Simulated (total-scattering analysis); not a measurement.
# Heating rock-salt CsBr: energy and volume

512 atoms of rock-salt CsBr were heated step by step at zero pressure. The method: classical molecular dynamics, Lennard-Jones and Coulomb ion parameters for SPC/E (Joung and Cheatham, J. Phys. Chem. B 112, 9020 (2008)), full charges. Each point is an average over 5.2 ps; the energy holds the mean potential energy and 3/2 kT of motion. The run at 1100 K is left out, neither a sound crystal nor a full liquid.

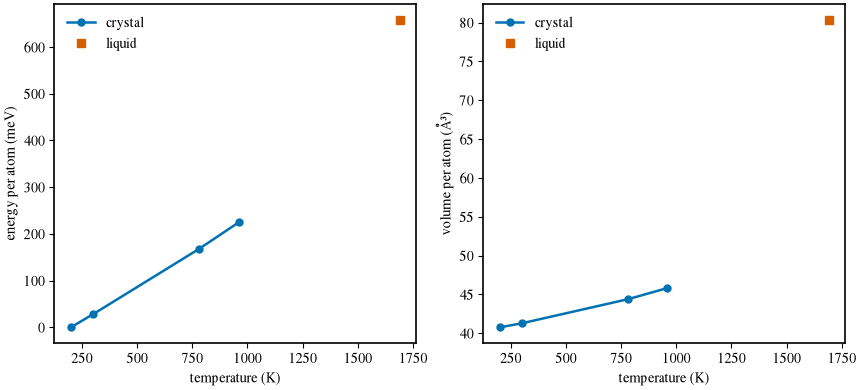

In the crystal the energy rises in a nearly straight line. Up to 780 K its slope is 3.36 k per atom (k is Boltzmann's constant). Classical mechanics gives 3 k for atoms on harmonic springs, half in motion and half in the springs: the rule of Dulong and Petit. The small difference comes from forces that aren't quite harmonic. Quantum effects, which this run leaves out, would lower it at low temperature. The volume per atom grows with it. A straight line up to 780 K means a linear expansion coefficient of 50 × 10⁻⁶ per K (a third of the relative slope of the volume). That is this potential's value, not a measured one. The crystal still holds at 960 K, and the run at 1690 K is liquid. A periodic crystal has no surface where melting could begin and overheats, so these runs only say that the potential's melting point lies below 1690 K.

```
T (K)    state  energy from the first point (meV/atom)  volume (Å³/atom)
  200  crystal                                     0.0            40.766
  300  crystal                                    27.9            41.288
  780  crystal                                   167.7            44.385
  960  crystal                                   224.5            45.830
 1690   liquid                                   658.7            80.386
```

Values given without a source come from calculations.

Cost of the run (LAMMPS, dynamics of 29500 steps in all, CsBr, 512 atoms): 41 s of wall time on 1 thread of Intel Xeon 6975P-C (Granite Rapids), shared host.
